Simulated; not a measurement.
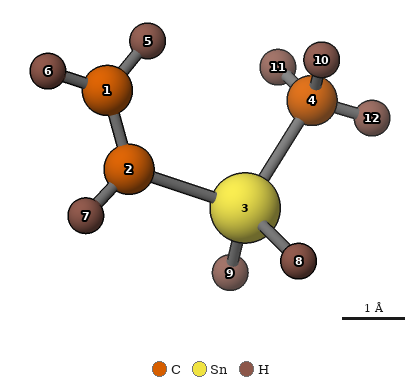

**Figure 1.** The starting structure (ball-and-stick view, seen at a tilt; atoms are numbered from 1 in the order of the input). Sticks mark near contacts.

**Run report: C3H8Sn, molecular dynamics (part 1 of 3)**

C3H8Sn, computed with RKS BLYP/def2-SVP.

The geometry comes from this level: PBE0-D4/def2-TZVP. Figures and captions count atoms from 1; the log counts them from 0 in places.

Output
```
Functional definition: BLYP
  name "BLYP"
  cite "Becke, Phys. Rev. A 38, 3098 (1988) doi:10.1103/PhysRevA.38.3098"
  cite "Lee, Yang & Parr, Phys. Rev. B 37, 785 (1988) doi:10.1103/PhysRevB.37.785"
  parameter beta = 0.0042
  parameter a = 0.04918
  parameter b = 0.132
  parameter c = 0.2533
  parameter d = 0.349
  exchange = b88_x(beta = beta)
  correlation = lyp_c(a = a, b = b, c = c, d = d)
1229 factors; their error is unknown
mean field evaluation 1: about -9049.8196 eV, gradient 7.6e1 eV
mean field evaluation 2: about -9018.9572 eV, gradient 1.2e2 eV
mean field evaluation 4: about -9065.0757 eV, gradient 7.9e0 eV
mean field evaluation 8: about -9065.2815 eV, gradient 8.0e-2 eV
mean field evaluation 16: about -9065.2478 eV, gradient 9.4e-6 eV
mean field -9065.24781642 eV, -333.1417126079 hartree, gradient 9.4e-6 eV, S^2 0.000000; 0 other end points of the search recorded, 0 dependent functions left out
the calculation of the forces begins
reference -9065.24817501 eV, -333.1417257858 hartree; 24, 24 occupied and 84, 84 virtual orbitals, 1229 factors
md step     0: t =     0.00 fs  T =   300.0 K  F+E_penalty+E_count = -9065.24781642 eV  E_kin = 0.387780 eV  conserved = -9064.86003643 eV  (28 SCF iters)
these checks for a lower state are left out or cut short: starts, cluster_reference, orbital_swaps, neighbouring_geometries, increment
1229 factors; their error is unknown
mean field -9065.24440188 eV, -333.1415871258 hartree, gradient 1.0e-5 eV, S^2 0.000000; 0 other end points of the search recorded, 0 dependent functions left out
the calculation of the forces begins
reference -9065.24476063 eV, -333.1416003096 hartree; 24, 24 occupied and 84, 84 virtual orbitals, 1229 factors
md step     1: t =     0.50 fs  T =   297.5 K  F+E_penalty+E_count = -9065.24440188 eV  E_kin = 0.384553 eV  conserved = -9064.85984922 eV  (32 SCF iters)
[... from here on the SCF iterations and repeated set-up lines of each step are left out, up to the last step ...]
md step     2: t =     1.00 fs  T =   290.1 K  F+E_penalty+E_count = -9065.23443790 eV  E_kin = 0.374920 eV  conserved = -9064.85951816 eV  (31 SCF iters)
md step     3: t =     1.50 fs  T =   281.4 K  F+E_penalty+E_count = -9065.22291792 eV  E_kin = 0.363715 eV  conserved = -9064.85920291 eV  (32 SCF iters)
md step     4: t =     2.00 fs  T =   275.1 K  F+E_penalty+E_count = -9065.21460112 eV  E_kin = 0.355551 eV  conserved = -9064.85905060 eV  (32 SCF iters)
md step     5: t =     2.50 fs  T =   272.9 K  F+E_penalty+E_count = -9065.21180118 eV  E_kin = 0.352689 eV  conserved = -9064.85911188 eV  (32 SCF iters)
md step     6: t =     3.00 fs  T =   274.1 K  F+E_penalty+E_count = -9065.21359986 eV  E_kin = 0.354279 eV  conserved = -9064.85932123 eV  (32 SCF iters)
md step     7: t =     3.50 fs  T =   276.4 K  F+E_penalty+E_count = -9065.21678198 eV  E_kin = 0.357228 eV  conserved = -9064.85955352 eV  (32 SCF iters)
md step     8: t =     4.00 fs  T =   277.0 K  F+E_penalty+E_count = -9065.21769449 eV  E_kin = 0.357990 eV  conserved = -9064.85970420 eV  (32 SCF iters)
md step     9: t =     4.50 fs  T =   274.0 K  F+E_penalty+E_count = -9065.21385314 eV  E_kin = 0.354118 eV  conserved = -9064.85973521 eV  (32 SCF iters)
md step    10: t =     5.00 fs  T =   266.8 K  F+E_penalty+E_count = -9065.20459147 eV  E_kin = 0.344923 eV  conserved = -9064.85966850 eV  (32 SCF iters)
md step    11: t =     5.50 fs  T =   256.3 K  F+E_penalty+E_count = -9065.19080566 eV  E_kin = 0.331256 eV  conserved = -9064.85954987 eV  (32 SCF iters)
md step    12: t =     6.00 fs  T =   243.6 K  F+E_penalty+E_count = -9065.17429967 eV  E_kin = 0.314884 eV  conserved = -9064.85941614 eV  (32 SCF iters)
md step    13: t =     6.50 fs  T =   230.5 K  F+E_penalty+E_count = -9065.15721832 eV  E_kin = 0.297935 eV  conserved = -9064.85928305 eV  (32 SCF iters)
md step    14: t =     7.00 fs  T =   218.6 K  F+E_penalty+E_count = -9065.14176283 eV  E_kin = 0.282608 eV  conserved = -9064.85915453 eV  (32 SCF iters)
md step    15: t =     7.50 fs  T =   209.7 K  F+E_penalty+E_count = -9065.13006316 eV  E_kin = 0.271019 eV  conserved = -9064.85904368 eV  (32 SCF iters)
md step    16: t =     8.00 fs  T =   205.0 K  F+E_penalty+E_count = -9065.12391683 eV  E_kin = 0.264930 eV  conserved = -9064.85898693 eV  (32 SCF iters)
md step    17: t =     8.50 fs  T =   205.1 K  F+E_penalty+E_count = -9065.12420810 eV  E_kin = 0.265174 eV  conserved = -9064.85903444 eV  (29 SCF iters)
md step    18: t =     9.00 fs  T =   209.6 K  F+E_penalty+E_count = -9065.13016679 eV  E_kin = 0.270951 eV  conserved = -9064.85921529 eV  (32 SCF iters)
md step    19: t =     9.50 fs  T =   216.2 K  F+E_penalty+E_count = -9065.13898565 eV  E_kin = 0.279486 eV  conserved = -9064.85949949 eV  (32 SCF iters)
md step    20: t =    10.00 fs  T =   221.7 K  F+E_penalty+E_count = -9065.14634510 eV  E_kin = 0.286558 eV  conserved = -9064.85978726 eV  (32 SCF iters)
md step    21: t =    10.50 fs  T =   222.8 K  F+E_penalty+E_count = -9065.14795551 eV  E_kin = 0.288008 eV  conserved = -9064.85994764 eV  (32 SCF iters)
md step    22: t =    11.00 fs  T =   217.9 K  F+E_penalty+E_count = -9065.14153469 eV  E_kin = 0.281648 eV  conserved = -9064.85988633 eV  (32 SCF iters)
md step    23: t =    11.50 fs  T =   207.8 K  F+E_penalty+E_count = -9065.12819761 eV  E_kin = 0.268591 eV  conserved = -9064.85960658 eV  (32 SCF iters)
md step    24: t =    12.00 fs  T =   195.8 K  F+E_penalty+E_count = -9065.11235296 eV  E_kin = 0.253128 eV  conserved = -9064.85922520 eV  (32 SCF iters)
md step    25: t =    12.50 fs  T =   186.4 K  F+E_penalty+E_count = -9065.09989529 eV  E_kin = 0.240973 eV  conserved = -9064.85892278 eV  (32 SCF iters)
md step    26: t =    13.00 fs  T =   183.1 K  F+E_penalty+E_count = -9065.09546553 eV  E_kin = 0.236620 eV  conserved = -9064.85884559 eV  (32 SCF iters)
md step    27: t =    13.50 fs  T =   186.6 K  F+E_penalty+E_count = -9065.10025009 eV  E_kin = 0.241232 eV  conserved = -9064.85901853 eV  (32 SCF iters)
md step    28: t =    14.00 fs  T =   195.1 K  F+E_penalty+E_count = -9065.11158500 eV  E_kin = 0.252247 eV  conserved = -9064.85933805 eV  (32 SCF iters)
md step    29: t =    14.50 fs  T =   204.9 K  F+E_penalty+E_count = -9065.12448331 eV  E_kin = 0.264836 eV  conserved = -9064.85964703 eV  (32 SCF iters)
md step    30: t =    15.00 fs  T =   212.1 K  F+E_penalty+E_count = -9065.13400300 eV  E_kin = 0.274175 eV  conserved = -9064.85982828 eV  (32 SCF iters)
md step    31: t =    15.50 fs  T =   214.5 K  F+E_penalty+E_count = -9065.13707912 eV  E_kin = 0.277230 eV  conserved = -9064.85984910 eV  (32 SCF iters)
md step    32: t =    16.00 fs  T =   211.5 K  F+E_penalty+E_count = -9065.13311946 eV  E_kin = 0.273374 eV  conserved = -9064.85974521 eV  (32 SCF iters)
md step    33: t =    16.50 fs  T =   204.2 K  F+E_penalty+E_count = -9065.12354631 eV  E_kin = 0.263969 eV  conserved = -9064.85957735 eV  (32 SCF iters)
md step    34: t =    17.00 fs  T =   194.6 K  F+E_penalty+E_count = -9065.11090378 eV  E_kin = 0.251508 eV  conserved = -9064.85939578 eV  (32 SCF iters)
md step    35: t =    17.50 fs  T =   184.8 K  F+E_penalty+E_count = -9065.09806204 eV  E_kin = 0.238832 eV  conserved = -9064.85922979 eV  (32 SCF iters)
md step    36: t =    18.00 fs  T =   176.9 K  F+E_penalty+E_count = -9065.08770717 eV  E_kin = 0.228611 eV  conserved = -9064.85909642 eV  (29 SCF iters)
md step    37: t =    18.50 fs  T =   172.5 K  F+E_penalty+E_count = -9065.08200764 eV  E_kin = 0.222991 eV  conserved = -9064.85901626 eV  (33 SCF iters)
md step    38: t =    19.00 fs  T =   172.7 K  F+E_penalty+E_count = -9065.08224430 eV  E_kin = 0.223224 eV  conserved = -9064.85902061 eV  (33 SCF iters)
md step    39: t =    19.50 fs  T =   177.3 K  F+E_penalty+E_count = -9065.08832123 eV  E_kin = 0.229182 eV  conserved = -9064.85913908 eV  (32 SCF iters)
md step    40: t =    20.00 fs  T =   184.9 K  F+E_penalty+E_count = -9065.09834876 eV  E_kin = 0.238977 eV  conserved = -9064.85937196 eV  (32 SCF iters)
md step    41: t =    20.50 fs  T =   192.7 K  F+E_penalty+E_count = -9065.10869744 eV  E_kin = 0.249029 eV  conserved = -9064.85966856 eV  (32 SCF iters)
md step    42: t =    21.00 fs  T =   197.2 K  F+E_penalty+E_count = -9065.11483862 eV  E_kin = 0.254910 eV  conserved = -9064.85992818 eV  (32 SCF iters)
md step    43: t =    21.50 fs  T =   195.6 K  F+E_penalty+E_count = -9065.11291370 eV  E_kin = 0.252878 eV  conserved = -9064.86003555 eV  (32 SCF iters)
md step    44: t =    22.00 fs  T =   186.9 K  F+E_penalty+E_count = -9065.10148573 eV  E_kin = 0.241571 eV  conserved = -9064.85991513 eV  (32 SCF iters)
md step    45: t =    22.50 fs  T =   172.6 K  F+E_penalty+E_count = -9065.08264537 eV  E_kin = 0.223065 eV  conserved = -9064.85958019 eV  (32 SCF iters)
md step    46: t =    23.00 fs  T =   156.7 K  F+E_penalty+E_count = -9065.06173695 eV  E_kin = 0.202588 eV  conserved = -9064.85914944 eV  (32 SCF iters)
md step    47: t =    23.50 fs  T =   144.4 K  F+E_penalty+E_count = -9065.04549083 eV  E_kin = 0.186683 eV  conserved = -9064.85880767 eV  (32 SCF iters)
md step    48: t =    24.00 fs  T =   139.6 K  F+E_penalty+E_count = -9065.03919613 eV  E_kin = 0.180482 eV  conserved = -9064.85871391 eV  (32 SCF iters)
md step    49: t =    24.50 fs  T =   143.4 K  F+E_penalty+E_count = -9065.04430394 eV  E_kin = 0.185398 eV  conserved = -9064.85890577 eV  (33 SCF iters)
these checks for a lower state are left out or cut short: starts, cluster_reference, orbital_swaps, neighbouring_geometries, increment
1229 factors; their error is unknown
mean field -9065.05784830 eV, -333.1347314083 hartree, gradient 1.6e-5 eV, S^2 0.000000; 0 other end points of the search recorded, 0 dependent functions left out
the calculation of the forces begins
reference -9065.05821412 eV, -333.1347448517 hartree; 24, 24 occupied and 84, 84 virtual orbitals, 1229 factors
1229 factors; their error is unknown
mean field evaluation 416: about -9065.0960 eV, gradient 1.2e-1 eV
mean field -9065.05784830 eV, -333.1347314083 hartree, gradient 1.8e-5 eV, S^2 0.000000; 1 other end points of the search recorded, 0 dependent functions left out
the calculation of the forces begins
reference -9065.05821412 eV, -333.1347448517 hartree; 24, 24 occupied and 84, 84 virtual orbitals, 1229 factors
md step    50: t =    25.00 fs  T =   153.6 K  F+E_penalty+E_count = -9065.05784830 eV  E_kin = 0.198570 eV  conserved = -9064.85927811 eV  (31 SCF iters)
```

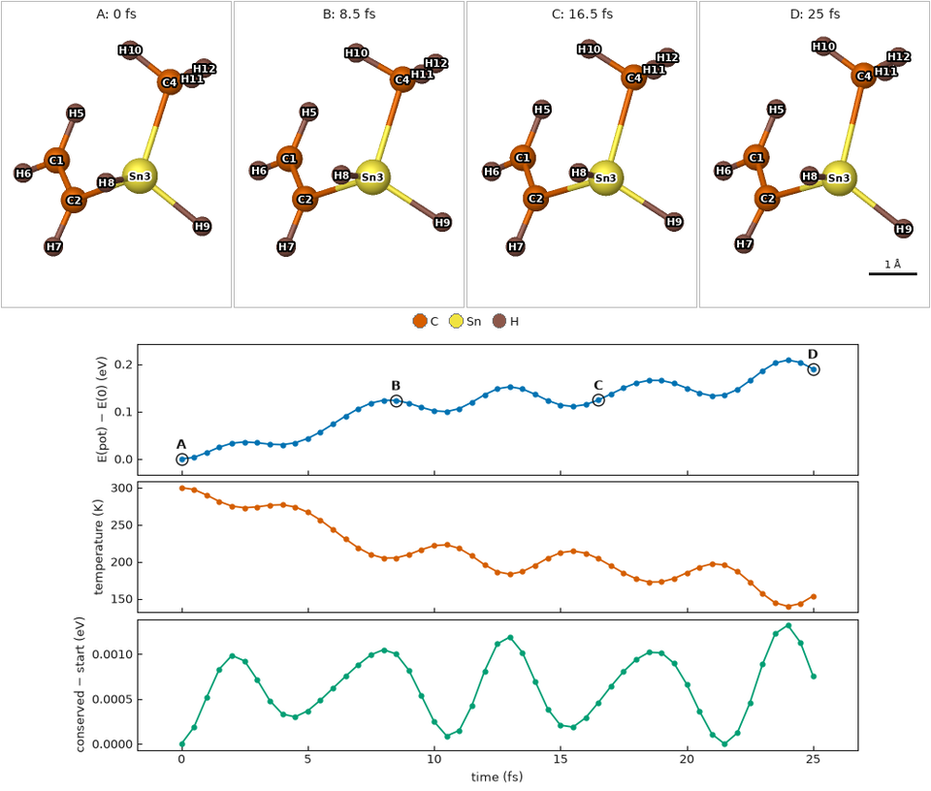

**Figure 2.** Frames of the molecular dynamics (ball-and-stick, seen at a tilt) above the curves, on which the letters mark them. The trajectory kept here has 51 frames over 25 fs. The temperature starts at 300 K, ranges from 140 to 300 K and averages 182 K over the second half. The potential energy ends 0.190 eV above its first value. The conserved quantity stays within 0.0013 eV. After an unweighted best fit of the last frame on the first, the root-mean-square displacement is 0.15 Å, and H8 has moved furthest (0.26 Å).

```
Total energy: -9065.05821412 eV, -333.1347448517 hartree
Atom 0 at    -0.870514     1.776181    -0.583643 Å, force     0.260210    -0.195290    -0.842426 eV/Å
Atom 1 at    -0.564670     1.393488     0.659134 Å, force     0.067663    -0.864393     0.698354 eV/Å
Atom 2 at     0.304985    -0.644951     1.061040 Å, force     0.693945     0.356916    -1.156796 eV/Å
Atom 3 at     0.672644    -1.367323    -1.108829 Å, force    -1.898816    -0.855125     0.741957 eV/Å
Atom 4 at    -0.633910     1.212312    -1.520239 Å, force    -0.110171     0.164898     0.498989 eV/Å
Atom 5 at    -1.357771     2.743486    -0.712525 Å, force    -0.241350     0.417775    -0.306667 eV/Å
Atom 6 at    -0.897969     2.075952     1.460431 Å, force     0.202260    -0.159814     0.255948 eV/Å
Atom 7 at     1.933239    -0.635229     1.838530 Å, force    -0.640794     0.092145    -0.175552 eV/Å
Atom 8 at    -0.741089    -1.692185     1.984063 Å, force    -0.009192     0.077205    -0.059931 eV/Å
Atom 9 at     1.319479    -0.704019    -1.639538 Å, force     0.852683     1.046436    -0.473543 eV/Å
Atom 10 at    -0.302643    -1.453579    -1.696895 Å, force     0.731748     0.140826     0.650433 eV/Å
Atom 11 at     1.136034    -2.365696    -1.112658 Å, force     0.091814    -0.221579     0.169235 eV/Å
Dipole moment:    -0.080654     0.039463    -0.064168 e Å
```

Trajectory as extended XYZ (Å, eV, eV/Å), 51 frames, from step=0 to step=50
```
12
Properties=species:S:1:pos:R:3:forces:R:3 step=0 time_fs=0.0 energy=-9065.24782 temperature=300.0
C    -0.8327    1.7921   -0.4712   -0.1199   0.2525  -0.5443
C    -0.5940    1.2869    0.7333    0.0825  -0.1719   0.5401
Sn    0.3026   -0.6236    1.0134    0.0689  -0.1438   0.3717
C     0.6824   -1.4694   -0.9143    0.0355  -0.0764  -0.0971
H    -0.5843    1.2584   -1.3851    0.1133  -0.2430  -0.5087
H    -1.2908    2.7694   -0.6068   -0.2510   0.5344  -0.1008
H    -0.8680    1.8746    1.6070   -0.1373   0.2957   0.4857
H     1.7625   -0.4565    1.8944    0.3174   0.0254   0.1979
H    -0.7490   -1.6317    1.9152   -0.2201  -0.2264   0.2024
H     1.3569   -0.8255   -1.4794    0.3416   0.3182  -0.2972
H    -0.2517   -1.5784   -1.4659   -0.4671  -0.0603  -0.2902
H     1.1431   -2.4514   -0.8063    0.2364  -0.5044   0.0404
12
Properties=species:S:1:pos:R:3:forces:R:3 step=1 time_fs=0.5 energy=-9065.24440 temperature=297.5
C    -0.8339    1.7930   -0.4730    0.0159  -0.0588  -0.7042
C    -0.5921    1.2877    0.7309    0.0954  -0.1941   0.5299
Sn    0.3024   -0.6237    1.0146    0.2075  -0.1491   0.3029
C     0.6828   -1.4681   -0.9192   -0.5524  -0.2604  -0.0029
H    -0.5811    1.2536   -1.3895    0.0624  -0.1407  -0.3407
H    -1.2961    2.7614   -0.6149   -0.3257   0.7121  -0.1019
H    -0.8641    1.8700    1.6069   -0.1644   0.3418   0.5182
H     1.7764   -0.4638    1.8904    0.2137   0.0215   0.1478
H    -0.7430   -1.6397    1.9059   -0.2592  -0.2465   0.2483
H     1.3497   -0.8214   -1.4674    0.5969   0.5492  -0.5321
H    -0.2605   -1.5750   -1.4783   -0.1344  -0.0319  -0.0955
H     1.1448   -2.4481   -0.8114    0.2442  -0.5430   0.0302
12
Properties=species:S:1:pos:R:3:forces:R:3 step=2 time_fs=1.0 energy=-9065.23444 temperature=290.1
C    -0.8350    1.7940   -0.4749    0.1330  -0.3246  -0.8672
C    -0.5901    1.2885    0.7285    0.0917  -0.1820   0.5455
Sn    0.3023   -0.6238    1.0158    0.3425  -0.1625   0.2449
C     0.6830   -1.4669   -0.9242   -1.0627  -0.4489   0.0617
H    -0.5777    1.2485   -1.3946    0.0058  -0.0275  -0.1581
H    -1.3022    2.7551   -0.6232   -0.3732   0.8280  -0.0976
H    -0.8606    1.8663    1.6079   -0.1781   0.3594   0.5076
H     1.7908   -0.4710    1.8867    0.1050   0.0177   0.0961
H    -0.7376   -1.6483    1.8972   -0.2893  -0.2587   0.2864
H     1.3440   -0.8160   -1.4568    0.8064   0.7409  -0.7241
H    -0.2695   -1.5716   -1.4909    0.1865  -0.0063   0.0913
H     1.1471   -2.4460   -0.8164    0.2323  -0.5355   0.0136
12
Properties=species:S:1:pos:R:3:forces:R:3 step=3 time_fs=1.5 energy=-9065.22292 temperature=281.4
C    -0.8361    1.7949   -0.4770    0.2180  -0.5197  -1.0193
C    -0.5881    1.2893    0.7263    0.0712  -0.1359   0.5873
Sn    0.3021   -0.6239    1.0170    0.4692  -0.1854   0.1965
C     0.6830   -1.4658   -0.9292   -1.4412  -0.6058   0.0865
H    -0.5744    1.2434   -1.4002   -0.0514   0.0862   0.0216
H    -1.3091    2.7508   -0.6318   -0.3849   0.8676  -0.0846
H    -0.8576    1.8634    1.6102   -0.1783   0.3487   0.4535
H     1.8054   -0.4782    1.8834   -0.0050   0.0146   0.0449
H    -0.7329   -1.6575    1.8892   -0.3093  -0.2617   0.3157
H     1.3402   -0.8088   -1.4478    0.9390   0.8599  -0.8494
H    -0.2781   -1.5683   -1.5033    0.4713   0.0145   0.2563
H     1.1499   -2.4453   -0.8213    0.2015  -0.4829  -0.0088
12
Properties=species:S:1:pos:R:3:forces:R:3 step=4 time_fs=2.0 energy=-9065.21460 temperature=275.1
C    -0.8372    1.7957   -0.4793    0.2624  -0.6301  -1.1486
C    -0.5861    1.2900    0.7242    0.0353  -0.0596   0.6508
Sn    0.3019   -0.6241    1.0182    0.5839  -0.2189   0.1567
C     0.6827   -1.4648   -0.9341   -1.6533  -0.6988   0.0646
H    -0.5711    1.2384   -1.4057   -0.1050   0.1913   0.1836
H    -1.3170    2.7486   -0.6406   -0.3568   0.8261  -0.0604
H    -0.8549    1.8613    1.6136   -0.1665   0.3133   0.3604
H     1.8201   -0.4853    1.8801   -0.1130   0.0122  -0.0039
H    -0.7289   -1.6673    1.8819   -0.3185  -0.2544   0.3354
H     1.3387   -0.7996   -1.4409    0.9728   0.8805  -0.8934
H    -0.2856   -1.5649   -1.5151    0.7040   0.0294   0.3905
H     1.1532   -2.4457   -0.8263    0.1547  -0.3908  -0.0357
12
Properties=species:S:1:pos:R:3:forces:R:3 step=5 time_fs=2.5 energy=-9065.21180 temperature=272.9
C    -0.8382    1.7963   -0.4818    0.2644  -0.6552  -1.2449
C    -0.5841    1.2907    0.7222   -0.0134   0.0404   0.7272
Sn    0.3018   -0.6242    1.0194    0.6838  -0.2632   0.1238
C     0.6820   -1.4640   -0.9390   -1.6895  -0.7082  -0.0017
H    -0.5681    1.2339   -1.4107   -0.1514   0.2806   0.3173
H    -1.3258    2.7484   -0.6495   -0.2902   0.7100  -0.0244
H    -0.8527    1.8600    1.6178   -0.1452   0.2591   0.2371
H     1.8344   -0.4924    1.8768   -0.2161   0.0108  -0.0488
H    -0.7257   -1.6777    1.8755   -0.3168  -0.2364   0.3455
H     1.3394   -0.7883   -1.4361    0.9021   0.7931  -0.8550
H    -0.2914   -1.5614   -1.5259    0.8762   0.0380   0.4891
H     1.1569   -2.4471   -0.8314    0.0961  -0.2689  -0.0653
12
Properties=species:S:1:pos:R:3:forces:R:3 step=6 time_fs=3.0 energy=-9065.21360 temperature=274.1
C    -0.8392    1.7969   -0.4846    0.2283  -0.6060  -1.2999
C    -0.5821    1.2914    0.7204   -0.0716   0.1567   0.8051
Sn    0.3017   -0.6244    1.0206    0.7673  -0.3179   0.0963
C     0.6810   -1.4632   -0.9440   -1.5637  -0.6322  -0.0985
H    -0.5655    1.2301   -1.4150   -0.1882   0.3493   0.4156
H    -1.3352    2.7498   -0.6585   -0.1918   0.5353   0.0219
H    -0.8508    1.8593    1.6226   -0.1180   0.1935   0.0952
H     1.8483   -0.4995    1.8734   -0.3120   0.0104  -0.0888
H    -0.7233   -1.6887    1.8698   -0.3045  -0.2076   0.3461
H     1.3424   -0.7751   -1.4334    0.7394   0.6072  -0.7474
H    -0.2951   -1.5579   -1.5356    0.9839   0.0404   0.5500
H     1.1608   -2.4491   -0.8366    0.0308  -0.1290  -0.0956
12
Properties=species:S:1:pos:R:3:forces:R:3 step=7 time_fs=3.5 energy=-9065.21678 temperature=276.4
C    -0.8401    1.7973   -0.4876    0.1626  -0.5010  -1.3064
C    -0.5801    1.2921    0.7187   -0.1357   0.2809   0.8722
Sn    0.3015   -0.6245    1.0218    0.8336  -0.3821   0.0723
C     0.6798   -1.4627   -0.9489   -1.3066  -0.4847  -0.2040
H    -0.5633    1.2271   -1.4184   -0.2135   0.3940   0.4742
H    -1.3451    2.7526   -0.6674   -0.0718   0.3238   0.0754
H    -0.8492    1.8590    1.6277   -0.0882   0.1242  -0.0531
H     1.8614   -0.5066    1.8697   -0.3987   0.0111  -0.1231
H    -0.7216   -1.7003    1.8650   -0.2825  -0.1688   0.3380
H     1.3471   -0.7604   -1.4325    0.5111   0.3488  -0.5935
H    -0.2964   -1.5542   -1.5440    1.0256   0.0371   0.5724
H     1.1648   -2.4514   -0.8421   -0.0359   0.0167  -0.1245
```

Timing: the run behind this (12 atoms in its input) took 36 s (wall time) on 4 threads of Intel Xeon Platinum 8581C. Launch command: `dft run in.yaml --threads 4 --pin off --events-out ev --progress --plain --max-ram 10444MiB`. The host was shared, so the time is rough. The program was a development build.
